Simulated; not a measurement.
Single-point calculation of HfN

HfN (8 atoms in the cell), computed with DFT r2SCAN, scalar-relativistic, plane waves, PAW, no spin polarisation.

The structure derives from an entry of the Crystallography Open Database. It belongs to a series of runs on one base structure; here: the relaxed cell repeated 4 times. Figures and captions count atoms from 1; the log counts them from 0 in places.

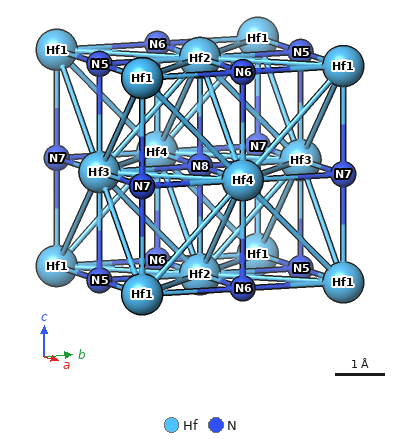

**Figure 1.** The structure as given in the input (ball-and-stick view of the cell of the calculation, seen slightly off an axis; atoms are numbered from 1 in the order of the input). Near neighbours in the crystal (not all of them lie inside the picture): Hf has 12 Hf at 3.20 Å and 6 N at 2.26 Å; N has 6 Hf at 2.26 Å.

**The input**
```yaml
crystal:
  lattice:
    - [4.5253977607, 0.0, 0.0]
    - [0.0, -4.5253977607, 0.0]
    - [0.0, 0.0, -4.5253977607]
  atoms:
    - { symbol: Hf, position: [0.0, 1.0, 1.0] }
    - { symbol: Hf, position: [0.5, 0.5, 1.0] }
    - { symbol: Hf, position: [0.5, 1.0, 0.5] }
    - { symbol: Hf, position: [0.0, 0.5, 0.5] }
    - { symbol: "N", position: [0.5, 0.0, 0.0] }
    - { symbol: "N", position: [0.0, 0.5, 0.0] }
    - { symbol: "N", position: [0.0, 0.0, 0.5] }
    - { symbol: "N", position: [0.5, 0.5, 0.5] }
basis:
  ecutwfc: 500
kpoints:
  mp_grid: { grid: [14, 14, 14] }
hamiltonian:
  xc: r2scan
scf:
  occupations: { method: gaussian, width: 0.15 }
output:
  forces: true
  stress: true
  eigenvalues: true
```

Machine: 1 thread of Arm Neoverse V1, 24 GiB of memory available, shared host.

Launch command:
```bash
dft run input.yaml --threads 1 --pin off --max-ram 2560MiB --backend cpu --events-out ev --progress --plain --runs-dir out
```

**The program's output**
```
Engine: dft, aarch64-unknown-linux-gnu
Pseudopotentials: kind: paw
Pseudopotential: Hf, paw, valence charge 26, recommended cutoff 500 eV (meta_gga), Hf.paw
Pseudopotential: N, paw, valence charge 5, recommended cutoff 500 eV (meta_gga), N.paw
Functional definition: r2SCAN
  parameter k0 = 0.174
  parameter k1 = 0.065
  parameter a1 = 4.9479
  exchange = r2scan_x(k0 = k0, k1 = k1, a1 = a1)
  correlation = r2scan_c
Crystal: 8 atoms, lattice volume = 92.677 Å³
Basis set: ecut = 500 eV, 2373 PW (Γ), exchange–correlation on 144×144×144 points (64 copies of the dense FFT grid, shifted against one another)
Bands: 75, of which v1, the nominal top of the filled ones, is band 62 counted from 1 (61 counted from 0)
Symmetry: 192 space group operations
Space group: Fm-3m (ITA 225), of the structure as read, at distance tolerance 4.5e-5 Å
k-points: 120 of 2744
Non-local potential: Hf, projectors of the file, l = 0: 3, l = 1: 2, l = 2: 2, l = 3: 3
Non-local potential: N, projectors of the file, l = 0: 2, l = 1: 2, l = 2: 1
PAW form: soft (Blöchl's): semilocal exchange-correlation on the pseudo side does not see the compensation charge
PAW frozen core: Hf, regenerated for the run's functional (the file was generated under x = pbe(κ = 0.804, μ = 0.2195149727645171), c = pbe(β = 0.06672455060314922))
PAW frozen core: N, regenerated for the run's functional (the file was generated under x = pbe(κ = 0.804, μ = 0.2195149727645171), c = pbe(β = 0.06672455060314922))
PAW one-centre angular grid: Hf, 974 points (default); XC on 160 Gauss nodes
PAW one-centre angular grid: N, 302 points (default); XC on 160 Gauss nodes
Initial density: superposition of atomic densities (neutral atoms: chi_scale 0, normalization atom), corrected by the library's trained network
Initial wavefunctions: pseudopotential atomic-orbital guess
Functional: x = r2scan, c = r2scan; τ floored in thin density (d = 2e-4 eV/Å³)
SCF iter   1: F=—  HF=-64486.340767 eV  |F-HF|=—  |Δ(HF+E_count)|=         —  Δρ=1.15e-2  dr2=1.09e-1  dr2_τ=5.56e-1  ethr=1.77e-3  ⟨swp⟩=4.8  Hψ=27191  notcnv=0  defer=14
preconditioner: auto → Kerker (q_TF=auto, 2.864 Å⁻¹)  [metal: Δε(μ)=0.027 eV  Ē_g=19.073 eV  σ=0.150 eV  W_gap=0.10  n_scr=32 (ndim 8)  ℏωp=41.5 eV  f_vac=0.000  D(μ)=2.20/eV (n_scr^D=18)]
SCF iter   2: F=—  HF=-64486.555893 eV  |F-HF|=—  |Δ(HF+E_count)|=   2.15e-1  Δρ=7.55e-3  dr2=5.93e-2  dr2_τ=3.27e-3  ethr=8.76e-5  ⟨swp⟩=2.0  Hψ=18579  notcnv=0  defer=814
SCF iter   3: F=—  HF=-64486.548750 eV  |F-HF|=—  |Δ(HF+E_count)|=   7.14e-3  Δρ=4.77e-3  dr2=1.67e-2  dr2_τ=1.28e-3  ethr=4.79e-5  ⟨swp⟩=2.0  Hψ=12953  notcnv=0  defer=814
SCF iter   4: F=—  HF=-64486.549547 eV  |F-HF|=—  |Δ(HF+E_count)|=   7.97e-4  Δρ=2.03e-3  dr2=3.82e-3  dr2_τ=1.51e-4  ethr=1.34e-5  ⟨swp⟩=1.4  Hψ=9255  notcnv=0  defer=812
SCF iter   5: F=—  HF=-64486.549704 eV  |F-HF|=—  |Δ(HF+E_count)|=   1.57e-4  Δρ=4.06e-4  dr2=1.27e-4  dr2_τ=6.44e-6  ethr=3.08e-6  ⟨swp⟩=2.0  Hψ=13661  notcnv=0  defer=812
SCF iter   6: F=—  HF=-64486.549802 eV  |F-HF|=—  |Δ(HF+E_count)|=   9.81e-5  Δρ=1.37e-4  dr2=2.14e-5  dr2_τ=5.48e-7  ethr=1.03e-7  ⟨swp⟩=2.0  Hψ=13732  notcnv=0  defer=812
SCF iter   7: F=—  HF=-64486.549814 eV  |F-HF|=—  |Δ(HF+E_count)|=   1.19e-5  Δρ=7.10e-5  dr2=5.26e-6  dr2_τ=4.13e-7  ethr=1.72e-8  ⟨swp⟩=2.0  Hψ=15662  notcnv=0  defer=814
SCF iter   8: F=—  HF=-64486.549813 eV  |F-HF|=—  |Δ(HF+E_count)|=   6.39e-7  Δρ=1.19e-5  dr2=1.20e-7  dr2_τ=9.45e-9  ethr=4.24e-9  ⟨swp⟩=2.0  Hψ=13680  notcnv=0  defer=815
SCF iter   9: F=-64486.549813 eV  HF=-64486.549813 eV  |F-HF|=4.42e-9  |Δ(HF+E_count)|=   2.18e-8  Δρ=2.72e-6  dr2=6.76e-9  dr2_τ=3.65e-10  ethr=8.06e-11  ⟨swp⟩=8.4  Hψ=37706  notcnv=0
SCF 1 converged in 9 iterations: F = -64486.549813 eV  dr2 = 6.76e-9
  greatest PAW one-centre occupation: 0.998 electrons in one spin orbital (limit 2), on the Hf atom at site 3 (counted from 0), in its partial waves of l = 3
SCF converged after 9 iterations
Free energy (F): -64486.549813 eV
Harris-Foulkes:  -64486.549813 eV  (|F-HF|=4.42e-9)
Internal energy: -64486.524822 eV  (E = F + TS)
E sigma→0 (E₀):  -64486.537317 eV
Entropy (-TS):   -0.024992 eV (-3.124 meV/atom)
Fermi energy:    23.922021 eV
--- Per-component energies (eV) ---
  E_band       = 637.091496
  E_kinetic    = 2231.918920
  E_local      = -18947.614035  (includes V_loc(G=0)·N_el)
  E_nonlocal   = -4813.221322
  E_hartree    = 9000.233633
  E_xc         = -1379.041374
  E_vxc        = -1520.487751  (∫ρ·V_xc dr)
  E_paw        = -28323.294348  (= ΣΔE_a)
  E_vpaw       = 5609.228924  (= ΣTr[D̂ρ^β])
  E_aug_tail   = 0.000063  (compensation charges beyond the density's cutoff)
  E_vtau       = 76.803168  (kinetic-family band-sum trace: ∫τ·v_τ [+ j·A + Jᵃ·Aᵃ] dr)
  E_ewald      = -22256.674189
  E_core_change = 1.167829  (= ΣΔE_core)
  E_smearing   = -0.024992  (= −TS)
  E_closure    = -0.000000  (closes the sum)
  Σ components = -64486.549813   (vs F -64486.549813, Δ=0.00e0)
--- Forces (eV/Å), atoms counted from 1 ---
  atom   1  Hf     0.00000000     0.00000000    -0.00000000
  atom   2  Hf     0.00000000     0.00000000     0.00000000
  atom   3  Hf     0.00000000     0.00000000    -0.00000000
  atom   4  Hf     0.00000000     0.00000000    -0.00000000
  atom   5  N     -0.00000000    -0.00000000     0.00000000
  atom   6  N     -0.00000000    -0.00000000    -0.00000000
  atom   7  N     -0.00000000    -0.00000000     0.00000000
  atom   8  N     -0.00000000     0.00000000    -0.00000000
  max |Σ_I F_I| component: 3.28e-28 eV/Å
--- Stress (GPa, compression-positive) ---
        0.002231       0.000000       0.000000
        0.000000       0.002231       0.000000
       -0.000000       0.000000       0.002231
  P = ⅓ Tr σ = 0.0022 GPa (0.022 kbar)
--- Band table (eV; the first three rows and the last of 120) ---
  k-point 0: bands = ["-40.8376", "-40.7551", "-40.7551", "-40.7551", "-9.3601", "-9.3601", "-9.3601", "-8.8837", "-8.8837", "-8.8837", "-8.8837", "-8.8837", "-8.8837", "-8.5804", "-8.5804", "-8.5804", "5.2390", "6.2740", "6.2740", "6.2740", "10.7487", "10.7487", "10.7487", "10.7860", "10.7984", "10.7984", "10.7984", "10.7984", "10.7984", "10.7984", "10.8174", "10.8174", "10.8174", "10.8417", "10.8417", "10.8417", "10.8471", "10.8471", "10.8471", "10.8471", "10.8471", "10.8471", "10.8632", "10.8632", "10.8632", "10.8866", "10.8866", "10.8866", "17.9949", "17.9949", "17.9949", "19.8575", "19.8575", "19.8575", "19.8575", "19.8575", "19.8575", "20.0327", "20.0327", "20.0327", "20.5948", "20.5948", "20.5948", "23.5643", "23.5643", "23.5643", "25.8996", "25.9310", "25.9310", "28.0478", "28.0478", "28.0478", "29.4206", "29.4206", "29.4206"]
  k-point 1: bands = ["-40.8365", "-40.7562", "-40.7551", "-40.7551", "-9.3543", "-9.3543", "-9.3528", "-8.8899", "-8.8899", "-8.8858", "-8.8858", "-8.8800", "-8.8800", "-8.5931", "-8.5842", "-8.5842", "5.2772", "6.2893", "6.3001", "6.3001", "10.7498", "10.7498", "10.7501", "10.7869", "10.7986", "10.7986", "10.7990", "10.7990", "10.7990", "10.7990", "10.8176", "10.8176", "10.8182", "10.8417", "10.8417", "10.8435", "10.8469", "10.8469", "10.8469", "10.8469", "10.8487", "10.8487", "10.8621", "10.8632", "10.8632", "10.8857", "10.8858", "10.8858", "17.9034", "17.9891", "17.9891", "19.4573", "19.4573", "19.7042", "19.7042", "19.8469", "19.8469", "20.0637", "20.3247", "20.5047", "20.5047", "20.5352", "20.5352", "23.4933", "23.6902", "23.6902", "25.9386", "25.9529", "26.2614", "28.0148", "28.1786", "28.1786", "29.2786", "29.2786", "29.3909"]
  k-point 2: bands = ["-40.8335", "-40.7592", "-40.7551", "-40.7551", "-9.3372", "-9.3372", "-9.3309", "-8.9080", "-8.9080", "-8.8915", "-8.8915", "-8.8689", "-8.8689", "-8.6302", "-8.5956", "-8.5956", "5.3875", "6.3310", "6.3743", "6.3743", "10.7528", "10.7528", "10.7546", "10.7894", "10.7992", "10.7992", "10.8006", "10.8006", "10.8009", "10.8009", "10.8180", "10.8180", "10.8207", "10.8415", "10.8415", "10.8464", "10.8464", "10.8464", "10.8464", "10.8484", "10.8535", "10.8535", "10.8589", "10.8632", "10.8632", "10.8830", "10.8836", "10.8836", "17.6561", "17.9736", "17.9736", "19.0528", "19.0528", "19.3009", "19.3009", "19.6776", "19.8176", "19.8176", "20.1562", "20.3858", "20.3858", "21.1232", "21.1232", "23.2922", "24.0361", "24.0361", "26.0182", "26.0282", "27.1135", "27.9189", "28.4823", "28.4823", "28.8832", "28.8832", "29.2927"]
  k-point 119: bands = ["-40.7754", "-40.7754", "-40.7754", "-40.7754", "-9.5398", "-9.5398", "-9.5398", "-9.5398", "-8.6618", "-8.6618", "-8.6618", "-8.6618", "-8.6618", "-8.6618", "-8.6618", "-8.6618", "7.7224", "7.7224", "7.7224", "7.7224", "10.8132", "10.8132", "10.8132", "10.8132", "10.8132", "10.8132", "10.8132", "10.8132", "10.8367", "10.8367", "10.8367", "10.8367", "10.8628", "10.8628", "10.8628", "10.8628", "10.8628", "10.8628", "10.8628", "10.8628", "10.8897", "10.8897", "10.8897", "10.8897", "10.9999", "10.9999", "10.9999", "10.9999", "14.5987", "14.5987", "14.5987", "14.5987", "17.2816", "17.2816", "17.2816", "17.2816", "17.2816", "17.2816", "17.2816", "17.2816", "27.2508", "27.2508", "27.2508", "27.2508", "27.6487", "27.6487", "27.6487", "27.6487", "27.6487", "27.6487", "27.6487", "27.6487", "28.5371", "28.5371", "28.5371"]
```

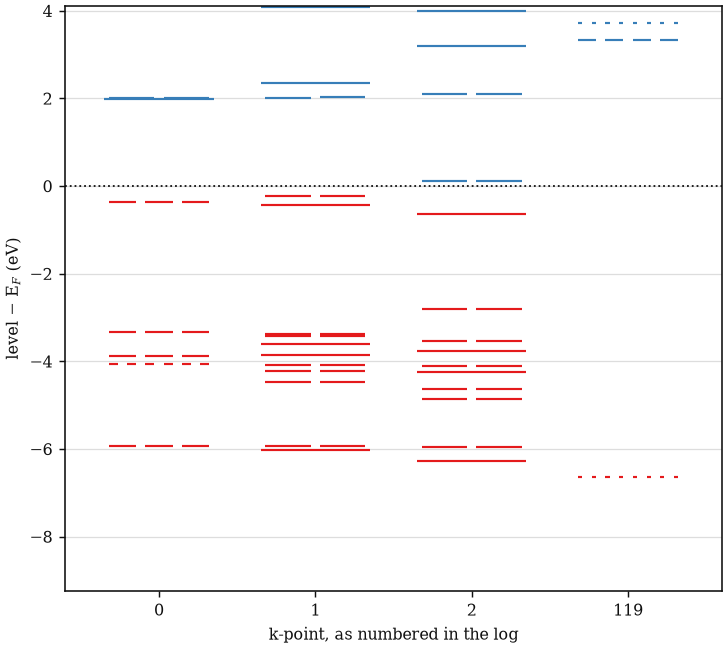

**Figure 2.** Kohn–Sham levels near the Fermi level (dotted) at the few k-points that the log prints; levels within 0.02 eV of each other stand side by side. The system is metallic on the full mesh.

**Key numbers**

| quantity | value |
| --- | --- |
| outcome | converged |
| space group (tolerance 0.01 Å) | Fm-3m (225) |
| electrons treated | 124 |
| free energy | −64486.5498 eV |
| Fermi energy | 23.922 eV |
| gap on the k-point mesh | none (metallic) |
| pressure | 0.00 GPa |
| largest force (length of the vector) | under 0.001 eV/Å |
| wall time | 2.1 min |
| peak memory | 1 GiB |

Spin–orbit coupling is left out, which matters for Hf.
